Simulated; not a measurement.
# Meshes and cutoff for the phonons of KCl (Sylvite, Fm-3m), part 3 of 3

Wanted: convergence of the phonons of KCl (Sylvite, Fm-3m) against cost.

DFT PBE, scalar-relativistic, plane waves, PAW.

So far. Step 11 (Another k mesh, q mesh 2×2×2): The highest optical mode at the zone centre (no LO-TO term) is 125.4 cm⁻¹, +0.0 cm⁻¹ against the base run. Step 12 (Another k mesh, k-mesh 12×12×12, q mesh 2×2×2): The highest optical mode at the zone centre (no LO-TO term) is 125.4 cm⁻¹, +0.0 cm⁻¹ against the base run. The relaxed cell has a = 6.382 Å (conventional setting).

**13. The series together**

Times are for 4 threads of Arm Neoverse V1, shared host. The series side by side:

| no. | k-mesh | lowest mode on the q mesh (acoustic modes at Γ apart) (cm⁻¹) | highest frequency on the path or at a solved wavevector (cm⁻¹) | time | memory (GiB) |
| --- | --- | --- | --- | --- | --- |
| 1 | 6×6×6 | 59.56 | 196.2 | 8.4 s | 0.54 |
| 2 | 8×8×8 | 59.56 | 196.2 | 15 s | 0.6 |
| 3 | 12×12×12 | 59.56 | 196.2 | 41 s | 1.1 |

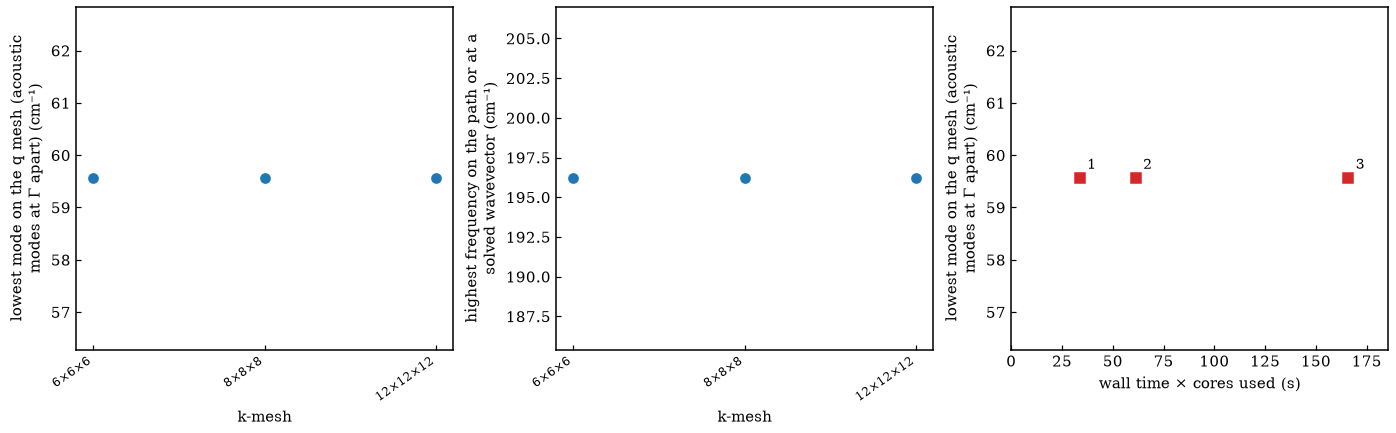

The series as plots; the last panel sets the first result against cost, with the runs numbered as in the table.

The phonon density of states, 6×6×6 = 8×8×8 = 12×12×12 has structure finer than the step of the table below, so its rows give means over 10 cm⁻¹, whole bins alone (the curve runs from 1 to 195 cm⁻¹). Peaks (cm⁻¹: height): 81.0: 0.0627, 89.0: 0.0783, 101.0: 0.0911, 131.0: 0.140, 135.0: 0.132.

The runs together. Table of phonon density of states, 6×6×6 = 8×8×8 = 12×12×12 by wavenumber; means over each step:

| wavenumber (cm⁻¹) | phonon density of states, 6×6×6 = 8×8×8 = 12×12×12 (1/cm⁻¹/cell) |
| --- | --- |
| 10 | 3.0e-4 |
| 20 | 0.00148 |
| 30 | 0.00368 |
| 40 | 0.00752 |
| 50 | 0.0148 |
| 60 | 0.0338 |
| 70 | 0.0458 |
| 80 | 0.0517 |
| 90 | 0.0545 |
| 100 | 0.0554 |
| 110 | 0.0578 |
| 120 | 0.0735 |
| 130 | 0.115 |
| 140 | 0.0355 |
| 150 | 0.0163 |
| 160 | 0.0122 |
| 170 | 0.00944 |
| 180 | 0.00693 |
| 190 | 0.00383 |

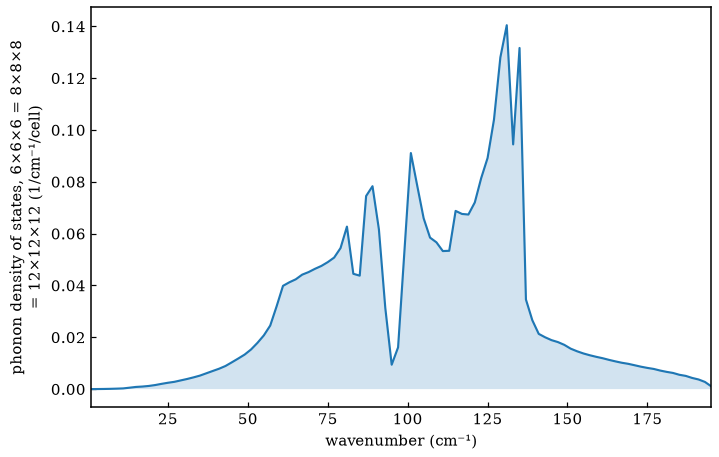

Phonon density of states, 6×6×6 = 8×8×8 = 12×12×12 against wavenumber.

The runs together, line C_V. The C_V, 6×6×6 = 8×8×8 = 12×12×12 by temperature:

| temperature (K) | C_V, 6×6×6 = 8×8×8 = 12×12×12 (J/mol-atom/K) |
| --- | --- |
| 0 | 0 |
| 50 | 12.3 |
| 100 | 20.4 |
| 150 | 22.7 |
| 200 | 23.7 |
| 250 | 24.1 |
| 300 | 24.4 |
| 350 | 24.5 |
| 400 | 24.6 |
| 450 | 24.7 |
| 500 | 24.7 |
| 550 | 24.8 |
| 600 | 24.8 |
| 650 | 24.8 |
| 700 | 24.8 |
| 750 | 24.8 |
| 800 | 24.9 |
| 850 | 24.9 |
| 900 | 24.9 |
| 950 | 24.9 |
| 1000 | 24.9 |

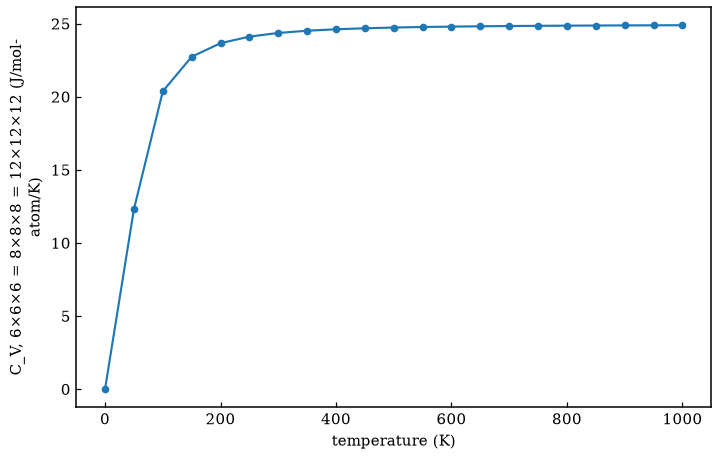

C_V, 6×6×6 = 8×8×8 = 12×12×12 against temperature.

**14. Another cutoff, cutoff 170 eV, q mesh 2×2×2**

The cutoff is set to 170 eV on a small fixed q mesh.

The input, input.yaml:

```yaml
crystal:
  lattice:
    - [0.0, 3.1908106043, 3.1908106043]
    - [3.1908106043, 0.0, 3.1908106043]
    - [3.1908106043, 3.1908106043, 0.0]
  atoms:
    - { symbol: K, position: [0.0, 0.0, 0.0] }
    - { symbol: Cl, position: [0.5, 0.5, 0.5] }
kpoints:
  mp_grid: { grid: [8, 8, 8] }
hamiltonian:
  xc: pbe
scf:
  occupations: { method: fixed }
output:
  eigenvalues: true
phonons:
  method: dfpt
  qmesh: [2, 2, 2]
  temperatures: { t_max: 1000, t_step: 50 }
  qpath:
    path:
      - [[0.0, 0.0, 0.0], [0.5, 0.0, 0.5], [0.625, 0.25, 0.625]]
      - [[0.375, 0.375, 0.75], [0.0, 0.0, 0.0], [0.5, 0.5, 0.5], [0.5, 0.25, 0.75], [0.5, 0.0, 0.5]]
    npoints: 10
basis:
  ecutwfc: 170
```

Run with:

```
dft run input.yaml --threads 4 --pin off --max-ram 7168MiB --backend cpu --events-out ev --progress --plain --runs-dir out
```

Numbers of over 12 decimals in the logs are rounded to 6 here.

Output:

```text
Warning: basis.ecutwfc = 170 eV is below the records' recommended 420 eV, and the density's cutoff is lower with it unless basis.ecutrho_ratio is high enough to keep the records' density cutoff: compare with a run at a higher cutoff
[...]
Crystal: 2 atoms, lattice volume = 64.973 Å³
Basis set: ecut = 170 eV, 331 PW (Γ), exchange–correlation on 40×40×40 points (8 copies of the dense FFT grid, shifted against one another)
Bands: 12, of which v1, the nominal top of the filled ones, is band 8 counted from 1 (7 counted from 0)
Symmetry: 48 space group operations
k-points: 29 of 512
[...]
SCF iter   1: F=—  HF=-2617.877910 eV  |F-HF|=—  |Δ(HF+E_count)|=         —  Δρ=3.44e-2  dr2=3.18e-1  ethr=1.77e-3  ⟨swp⟩=4.8  Hψ=1800  notcnv=0  defer=46
[...]
SCF iter   8: F=-2617.765013 eV  HF=-2617.765013 eV  |F-HF|=4.55e-13  |Δ(HF+E_count)|=  9.05e-11  Δρ=1.45e-8  dr2=1.30e-13  ethr=1.00e-12  ⟨swp⟩=6.2  Hψ=1746  notcnv=0
SCF 1 converged in 8 iterations: F = -2617.765013 eV  dr2 = 1.30e-13
[...]
k-points: 59 of 512 (irreducible under 8 space group operations, time reversal used)
[...]
SCF iter   3: F=-2617.765013 eV  HF=-2617.765013 eV  |F-HF|=0.00e0  |Δ(HF+E_count)|=  2.27e-12  Δρ=9.95e-8  dr2=4.15e-12  ethr=1.00e-12  ⟨swp⟩=1.0  Hψ=1652  notcnv=0
SCF 2 converged in 3 iterations: F = -2617.765013 eV  dr2 = 4.15e-12
[...]
SCF converged after 8 iterations
Free energy (F): -2617.765013 eV
[...]
Internal energy: -2617.765013 eV  (E = F + TS)
E sigma→0 (E₀):  -2617.765013 eV
Fermi energy:    0.628182 eV
[...]
--- Band table (eV; the first three rows and the last of 29) ---
  k-point 0: bands = [... 4 lower, -10.4028, 0.6282, 0.6282, 0.6282, 5.6433, 9.2750, 9.2750, 9.2750]
  k-point 1: bands = [... 4 lower, -10.3386, 0.4672, 0.5879, 0.5879, 6.0104, 9.1044, 9.4716, 9.4716]
  k-point 2: bands = [... 4 lower, -10.2145, 0.1086, 0.4975, 0.4975, 6.8981, 8.9662, 10.0314, 10.0314]
  k-point 28: bands = [... 4 lower, -10.2555, 0.1934, 0.1934, 0.2058, 8.7406, 8.7406, 9.9906, 10.6462]
[...]
ASR residual: 5.718e-4 → 0.000e0 eV/Å²; symmetrization residual: 3.926e-6 eV/Å²
  ASR residual per site (eV/Å²): 5.72e-4 4.30e-4
  Γ frequencies (cm⁻¹): 0.00 0.00 0.00 156.63 156.63 156.63
  Unit cell's response to a homogeneous field, on a k mesh of 8×8×8: 1 representative field direction (Σ response iterations 8)
  ε∞ (high-frequency dielectric tensor):
        2.277112     0.000000    -0.000000
        0.000000     2.277112    -0.000000
        0.000000    -0.000000     2.277112
  ε⁰ (static dielectric tensor): not given — the deck does not say what the cell's rigid motions are, and on a molecule in a box or a wire the rigid rotations would enter the sum over the modes at Γ. For a crystal or a slab, whose only rigid motions are the translations, set phonons.rigid_motions: translations.
  Born effective charges Z* (e; rows j = field, columns β = displacement):
    site 0:
         1.11853   -0.00000    0.00000
        -0.00000    1.11853   -0.00000
        -0.00000   -0.00000    1.11853
    site 1:
        -1.11853    0.00000    0.00000
         0.00000   -1.11853    0.00000
         0.00000    0.00000   -1.11853
  Z* charge neutrality: 3.208e-5 e pre-enforcement
[...]
optical modes at Γ without the LO–TO term, one row a degenerate level:
      ω (cm⁻¹)  modes    IR ((D/Å)²/amu)
        156.63      3             4.6574
  optical modes at Γ + LO–TO along q̂ = [1.0000, 0.0000, 0.0000]:
      ω (cm⁻¹)  modes    IR ((D/Å)²/amu)
        156.63      2             3.1049
        216.59      1             1.5525
  optical modes at Γ + LO–TO along q̂ = [0.0000, 1.0000, 0.0000]:
      ω (cm⁻¹)  modes    IR ((D/Å)²/amu)
        156.63      2             3.1049
        216.59      1             1.5525
  optical modes at Γ + LO–TO along q̂ = [0.0000, 0.0000, 1.0000]:
      ω (cm⁻¹)  modes    IR ((D/Å)²/amu)
        156.63      2             3.1049
        216.59      1             1.5525
--- Phonons (arbitrary-q DFPT): 3 irreducible q on the 2×2×2 mesh ---
[...]
interpolated dispersion: 63 rows × 6 modes
[...]
```

Wall time 5.8 s (4 threads of Arm Neoverse V1, shared host); peak memory 0.44 GiB.

The run finished; it serves as a test, and its numbers are not taken as the result.

**15. Another cutoff, cutoff 230 eV, q mesh 2×2×2**

The cutoff is set to 230 eV on a small fixed q mesh.

Edit input.yaml of step 14 so:

```diff
@@ -26,2 +26,2 @@
 basis:
-  ecutwfc: 170
+  ecutwfc: 230
```

Output:

```text
[...]
Crystal: 2 atoms, lattice volume = 64.973 Å³
Basis set: ecut = 230 eV, 531 PW (Γ), exchange–correlation on 48×48×48 points (8 copies of the dense FFT grid, shifted against one another)
Bands: 12, of which v1, the nominal top of the filled ones, is band 8 counted from 1 (7 counted from 0)
Symmetry: 48 space group operations
k-points: 29 of 512
[...]
SCF iter   1: F=—  HF=-2620.812821 eV  |F-HF|=—  |Δ(HF+E_count)|=         —  Δρ=8.58e-3  dr2=1.41e-2  ethr=1.77e-3  ⟨swp⟩=5.1  Hψ=1842  notcnv=0  defer=55
[...]
SCF iter   7: F=-2620.811614 eV  HF=-2620.811614 eV  |F-HF|=1.86e-11  |Δ(HF+E_count)|=  5.76e-10  Δρ=1.12e-7  dr2=3.98e-12  ethr=1.00e-12  ⟨swp⟩=5.1  Hψ=2167  notcnv=0
SCF 1 converged in 7 iterations: F = -2620.811614 eV  dr2 = 3.98e-12
[...]
k-points: 59 of 512 (irreducible under 8 space group operations, time reversal used)
[...]
SCF iter   3: F=-2620.811614 eV  HF=-2620.811614 eV  |F-HF|=3.64e-12  |Δ(HF+E_count)|=  1.36e-11  Δρ=9.31e-8  dr2=9.79e-12  ethr=1.00e-12  ⟨swp⟩=1.0  Hψ=1652  notcnv=0
SCF 2 converged in 3 iterations: F = -2620.811614 eV  dr2 = 9.79e-12
[...]
SCF converged after 7 iterations
Free energy (F): -2620.811614 eV
[...]
Internal energy: -2620.811614 eV  (E = F + TS)
E sigma→0 (E₀):  -2620.811614 eV
Fermi energy:    0.593402 eV
[...]
--- Band table (eV; the first three rows and the last of 29) ---
  k-point 0: bands = [... 4 lower, -10.2268, 0.5934, 0.5934, 0.5934, 5.6441, 8.9790, 8.9790, 8.9790]
  k-point 1: bands = [... 4 lower, -10.1846, 0.4172, 0.5478, 0.5478, 6.0057, 8.8715, 9.1678, 9.1678]
  k-point 2: bands = [... 4 lower, -10.0974, 0.0456, 0.4458, 0.4458, 6.8687, 8.7484, 9.7260, 9.7260]
  k-point 28: bands = [... 4 lower, -10.1400, 0.1455, 0.1488, 0.1488, 8.5925, 8.5925, 9.8755, 10.3537]
[...]
ASR residual: 5.184e-5 → 0.000e0 eV/Å²; symmetrization residual: 8.511e-7 eV/Å²
  ASR residual per site (eV/Å²): 3.88e-5 5.18e-5
  Γ frequencies (cm⁻¹): 0.00 0.00 0.00 120.15 120.15 120.15
[...]
ε∞ (high-frequency dielectric tensor):
        2.276913    -0.000000    -0.000000
        0.000000     2.276913    -0.000000
        0.000000     0.000000     2.276913
[...]
Born effective charges Z* (e; rows j = field, columns β = displacement):
    site 0:
         1.12643    0.00000   -0.00000
        -0.00000    1.12643   -0.00000
        -0.00000   -0.00000    1.12643
    site 1:
        -1.12643   -0.00000    0.00000
         0.00000   -1.12643    0.00000
         0.00000    0.00000   -1.12643
  Z* charge neutrality: 1.293e-5 e pre-enforcement
[...]
optical modes at Γ without the LO–TO term, one row a degenerate level:
      ω (cm⁻¹)  modes    IR ((D/Å)²/amu)
        120.15      3             4.7234
  optical modes at Γ + LO–TO along q̂ = [1.0000, 0.0000, 0.0000]:
      ω (cm⁻¹)  modes    IR ((D/Å)²/amu)
        120.15      2             3.1489
        192.71      1             1.5745
  optical modes at Γ + LO–TO along q̂ = [0.0000, 1.0000, 0.0000]:
      ω (cm⁻¹)  modes    IR ((D/Å)²/amu)
        120.15      2             3.1489
        192.71      1             1.5745
  optical modes at Γ + LO–TO along q̂ = [0.0000, 0.0000, 1.0000]:
      ω (cm⁻¹)  modes    IR ((D/Å)²/amu)
        120.15      2             3.1489
        192.71      1             1.5745
--- Phonons (arbitrary-q DFPT): 3 irreducible q on the 2×2×2 mesh ---
[...]
interpolated dispersion: 63 rows × 6 modes
[...]
```

Elapsed: 8.1 s, on 4 threads; peak memory 0.48 GiB; 29 s of CPU time.

The run finished; it serves as a test, and its numbers are not taken as the result.

**16. Another cutoff, cutoff 290 eV, q mesh 2×2×2**

The cutoff is set to 290 eV on a small fixed q mesh.

Edit input.yaml of step 15 so:

```diff
@@ -26,2 +26,2 @@
 basis:
-  ecutwfc: 230
+  ecutwfc: 290
```

Output:

```text
[...]
Crystal: 2 atoms, lattice volume = 64.973 Å³
Basis set: ecut = 290 eV, 725 PW (Γ), exchange–correlation on 54×54×54 points (8 copies of the dense FFT grid, shifted against one another)
Bands: 12, of which v1, the nominal top of the filled ones, is band 8 counted from 1 (7 counted from 0)
Symmetry: 48 space group operations
k-points: 29 of 512
[...]
SCF iter   1: F=—  HF=-2621.193836 eV  |F-HF|=—  |Δ(HF+E_count)|=         —  Δρ=1.71e-3  dr2=4.56e-4  ethr=1.77e-3  ⟨swp⟩=4.9  Hψ=1874  notcnv=0  defer=51
[...]
SCF iter   7: F=-2621.194069 eV  HF=-2621.194069 eV  |F-HF|=3.64e-12  |Δ(HF+E_count)|=  7.50e-11  Δρ=4.96e-8  dr2=2.15e-12  ethr=1.00e-12  ⟨swp⟩=5.4  Hψ=2202  notcnv=0
SCF 1 converged in 7 iterations: F = -2621.194069 eV  dr2 = 2.15e-12
[...]
k-points: 59 of 512 (irreducible under 8 space group operations, time reversal used)
[...]
SCF iter   3: F=-2621.194069 eV  HF=-2621.194069 eV  |F-HF|=1.09e-11  |Δ(HF+E_count)|=  1.91e-11  Δρ=1.09e-7  dr2=1.64e-11  ethr=1.00e-12  ⟨swp⟩=1.0  Hψ=1652  notcnv=0
SCF 2 converged in 3 iterations: F = -2621.194069 eV  dr2 = 1.64e-11
[...]
SCF converged after 7 iterations
Free energy (F): -2621.194069 eV
[...]
Internal energy: -2621.194069 eV  (E = F + TS)
E sigma→0 (E₀):  -2621.194069 eV
Fermi energy:    0.583592 eV
[...]
--- Band table (eV; the first three rows and the last of 29) ---
  k-point 0: bands = [... 4 lower, -10.1802, 0.5836, 0.5836, 0.5836, 5.6331, 8.9299, 8.9299, 8.9299]
  k-point 1: bands = [... 4 lower, -10.1444, 0.4075, 0.5382, 0.5382, 5.9926, 8.8110, 9.1164, 9.1164]
  k-point 2: bands = [... 4 lower, -10.0647, 0.0371, 0.4319, 0.4319, 6.8514, 8.6930, 9.6472, 9.6472]
  k-point 28: bands = [... 4 lower, -10.0987, 0.1336, 0.1336, 0.1354, 8.5535, 8.5535, 9.8386, 10.2649]
[...]
ASR residual: 8.094e-5 → 0.000e0 eV/Å²; symmetrization residual: 6.279e-7 eV/Å²
  ASR residual per site (eV/Å²): 2.07e-8 8.09e-5
  Γ frequencies (cm⁻¹): 0.00 0.00 0.00 126.52 126.52 126.52
[...]
ε∞ (high-frequency dielectric tensor):
        2.280625    -0.000000    -0.000000
        0.000000     2.280625    -0.000000
        0.000000    -0.000000     2.280625
[...]
Born effective charges Z* (e; rows j = field, columns β = displacement):
    site 0:
         1.12928    0.00000   -0.00000
         0.00000    1.12928    0.00000
         0.00000   -0.00000    1.12928
    site 1:
        -1.12928   -0.00000    0.00000
         0.00000   -1.12928   -0.00000
         0.00000    0.00000   -1.12928
  Z* charge neutrality: 1.606e-5 e pre-enforcement
[...]
optical modes at Γ without the LO–TO term, one row a degenerate level:
      ω (cm⁻¹)  modes    IR ((D/Å)²/amu)
        126.52      3             4.7474
  optical modes at Γ + LO–TO along q̂ = [1.0000, 0.0000, 0.0000]:
      ω (cm⁻¹)  modes    IR ((D/Å)²/amu)
        126.52      2             3.1649
        196.94      1             1.5825
  optical modes at Γ + LO–TO along q̂ = [0.0000, 1.0000, 0.0000]:
      ω (cm⁻¹)  modes    IR ((D/Å)²/amu)
        126.52      2             3.1649
        196.94      1             1.5825
  optical modes at Γ + LO–TO along q̂ = [0.0000, 0.0000, 1.0000]:
      ω (cm⁻¹)  modes    IR ((D/Å)²/amu)
        126.52      2             3.1649
        196.94      1             1.5825
--- Phonons (arbitrary-q DFPT): 3 irreducible q on the 2×2×2 mesh ---
[...]
interpolated dispersion: 63 rows × 6 modes
[...]
```

Elapsed: 12 s, on 4 threads; peak memory 0.5 GiB; 45 s of CPU time.

The run finished; it serves as a test, and its numbers are not taken as the result.

**17. Another cutoff, cutoff 360 eV, q mesh 2×2×2**

The cutoff is set to 360 eV on a small fixed q mesh.

Edit input.yaml of step 16 so:

```diff
@@ -26,2 +26,2 @@
 basis:
-  ecutwfc: 290
+  ecutwfc: 360
```

Output:

```text
[...]
Crystal: 2 atoms, lattice volume = 64.973 Å³
Basis set: ecut = 360 eV, 965 PW (Γ), exchange–correlation on 60×60×60 points (8 copies of the dense FFT grid, shifted against one another)
Bands: 12, of which v1, the nominal top of the filled ones, is band 8 counted from 1 (7 counted from 0)
Symmetry: 48 space group operations
k-points: 29 of 512
[...]
optical modes at Γ + LO–TO along q̂ = [0.0000, 1.0000, 0.0000]:
      ω (cm⁻¹)  modes    IR ((D/Å)²/amu)
        125.34      2             3.1667
        196.19      1             1.5833
  optical modes at Γ + LO–TO along q̂ = [0.0000, 0.0000, 1.0000]:
      ω (cm⁻¹)  modes    IR ((D/Å)²/amu)
        125.34      2             3.1667
        196.19      1             1.5833
--- Phonons (arbitrary-q DFPT): 3 irreducible q on the 2×2×2 mesh ---
[...]
interpolated dispersion: 63 rows × 6 modes
[...]
[key lines of the parts left out:]
SCF converged after 6 iterations
Free energy (F): -2621.225309 eV
Fermi energy:    0.581302 eV
```

Run time: 14 s. Hardware: 4 threads; peak memory 0.57 GiB; 54 s of CPU time.

The highest optical mode at the zone centre (no LO-TO term) is 125.3 cm⁻¹, -0.0 cm⁻¹ against the base run.

**18. Another cutoff, cutoff 550 eV, q mesh 2×2×2**

The cutoff is set to 550 eV on a small fixed q mesh.

Edit input.yaml of step 17 so:

```diff
@@ -26,2 +26,2 @@
 basis:
-  ecutwfc: 360
+  ecutwfc: 550
```

Output:

```text
[...]
Crystal: 2 atoms, lattice volume = 64.973 Å³
Basis set: ecut = 550 eV, 1917 PW (Γ), exchange–correlation on 72×72×72 points (8 copies of the dense FFT grid, shifted against one another)
Bands: 12, of which v1, the nominal top of the filled ones, is band 8 counted from 1 (7 counted from 0)
Symmetry: 48 space group operations
k-points: 29 of 512
[...]
optical modes at Γ + LO–TO along q̂ = [0.0000, 1.0000, 0.0000]:
      ω (cm⁻¹)  modes    IR ((D/Å)²/amu)
        125.40      2             3.1670
        196.23      1             1.5835
  optical modes at Γ + LO–TO along q̂ = [0.0000, 0.0000, 1.0000]:
      ω (cm⁻¹)  modes    IR ((D/Å)²/amu)
        125.40      2             3.1670
        196.23      1             1.5835
--- Phonons (arbitrary-q DFPT): 3 irreducible q on the 2×2×2 mesh ---
[...]
interpolated dispersion: 63 rows × 6 modes
[...]
[key lines of the parts left out:]
SCF converged after 8 iterations
Free energy (F): -2621.226217 eV
Fermi energy:    0.581114 eV
```

It took 24 s on 4 threads; peak memory 0.74 GiB; 93 s of CPU time.

Frequencies (cm⁻¹) solved at each irreducible wavevector; negative means imaginary. Frequencies by wavevector, by row:

| q in reciprocal lattice units | star | mode 1 | mode 2 | mode 3 | mode 4 | mode 5 | mode 6 |
| --- | --- | --- | --- | --- | --- | --- | --- |
| 0 0 0 | 1 | 0 | 0 | 0 | 125.4 | 125.4 | 125.4 |
| 0 0 -0.5 | 4 | 91.6 | 91.6 | 99.9 | 99.9 | 143.2 | 146.3 |
| 0 -0.5 -0.5 | 3 | 59.6 | 59.6 | 107 | 129.6 | 129.6 | 135.9 |

The highest optical mode at the zone centre (no LO-TO term) is 125.4 cm⁻¹, +0.0 cm⁻¹ against the base run.

**19. What came out**

- mean frequency, q mesh 2×2×2: 107 cm⁻¹
- mean frequency, q mesh 3×3×3: 107 cm⁻¹
- mean frequency, q mesh 6×6×6: 107 cm⁻¹
- highest optical mode at the zone centre (no LO-TO term), k-mesh 2×2×2: 119 cm⁻¹
- highest optical mode at the zone centre (no LO-TO term), k-mesh 4×4×4: 125 cm⁻¹
- highest optical mode at the zone centre (no LO-TO term), k-mesh 6×6×6: 125 cm⁻¹
- highest optical mode at the zone centre (no LO-TO term), k-mesh 8×8×8: 125 cm⁻¹
- highest optical mode at the zone centre (no LO-TO term), k-mesh 12×12×12: 125 cm⁻¹
- highest optical mode at the zone centre (no LO-TO term), cutoff 170 eV: 157 cm⁻¹
- highest optical mode at the zone centre (no LO-TO term), cutoff 230 eV: 120 cm⁻¹
- highest optical mode at the zone centre (no LO-TO term), cutoff 290 eV: 127 cm⁻¹
- highest optical mode at the zone centre (no LO-TO term), cutoff 360 eV: 125 cm⁻¹
- highest optical mode at the zone centre (no LO-TO term), cutoff 550 eV: 125 cm⁻¹

What this shows: Over the whole q mesh series, coarse runs included, the mean frequency runs from 106.9 to 107.0 cm⁻¹; from 2×2×2 on it stays within 0.1 cm⁻¹ of the finest run (6×6×6), against a tolerance of 1.1. The k mesh changes along this series too, so part of the change is its. Over the whole k mesh series, coarse runs included, the lowest mode on the q mesh (acoustic modes at Γ apart) runs from 53.6 to 59.6 cm⁻¹; from 4×4×4 on all solved modes stay within 0.1 cm⁻¹ of the finest run (12×12×12), against a tolerance of 1.5. Over the whole cutoff series, coarse runs included, the lowest mode on the q mesh (acoustic modes at Γ apart) runs from 53.1 to 59.6 cm⁻¹; from 290 eV on all solved modes stay within 1.1 cm⁻¹ of the finest run (550 eV), against a tolerance of 1.5. All runs share the cell relaxed at the base settings, which is not exactly at rest under another k mesh or cutoff. These are harmonic frequencies at zero temperature: anharmonic shifts, linewidths and thermal expansion are left out.

[Logs are printed without paths, hosts, clocks, repeated set-up lines and the standing remarks that a program may print on its own settings, such as how far it seeks lower states.]

[Hosts, paths, dates, database ids (printed as entryN), source tags and the programs' standing remarks are cut or masked in the printed files.]
